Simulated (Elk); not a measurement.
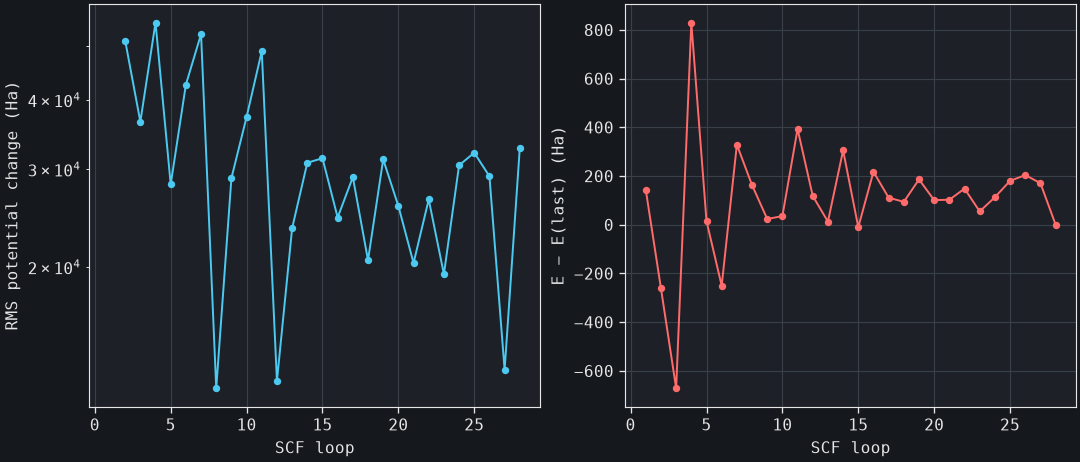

The plot shows the SCF loops of a calculation: RMS potential change, total energy less its last value. The target for the potential change is 10⁻⁶ Ha, and the program also tests an averaged energy change.

Program: Elk.

```
tasks
  0
  21
  10

xctype
  100 208 12

rgkmax
  8.0

gmaxvr
  16.0

lmaxapw
  10

lmaxo
  7

lmaxi
  3

nrmtscf
  2.0

nempty
  8

epspot
  1e-06

epsengy
  0.001

maxscl
  150

hmaxvr
  6.0

lradstp
  4

swidth
  0.003

reducebf
  0.5

spinpol
  .true.

tforce
  .false.

sppath
  './'

avec
  7.14029008081 0.00000000000 0.00000000000
  0.00000000000 7.14029008081 0.00000000000
  0.00000000000 0.00000000000 7.14029008081

atoms
  2
  'Tb.in'
  1
  0.000000000000 0.000000000000 0.000000000000   0.000 0.000 -0.500
  'Tl.in'
  1
  0.500000000000 0.500000000000 0.500000000000   0.000 0.000 0.000

ngridk
  8 8 8

wplot
  120 100 1
  -0.55 0.3

plot1d
  8 30
  0.0000000000 0.0000000000 0.0000000000
  0.0000000000 0.5000000000 0.0000000000
  0.5000000000 0.5000000000 0.0000000000
  0.0000000000 0.0000000000 0.0000000000
  0.5000000000 0.5000000000 0.5000000000
  0.0000000000 0.5000000000 0.0000000000
  0.5000000000 0.5000000000 0.5000000000
  0.5000000000 0.5000000000 0.0000000000
```

Launched with:
```bash
OMP_NUM_THREADS=1 elk
```

> Was self-consistency reached?

It was still iterating, at step 28, when the time limit ended it. The potential change never comes down: it stays between about 1.2 × 10⁴ and 6 × 10⁴.

> Read the potential change at the first and at the last step drawn.

It starts near 5 × 10⁴ and ends near 3 × 10⁴ Ha.

Run time: the Elk run behind this (2 atoms in its input) was stopped at its time limit after 4.7 min of wall time on one thread (processor not recorded).
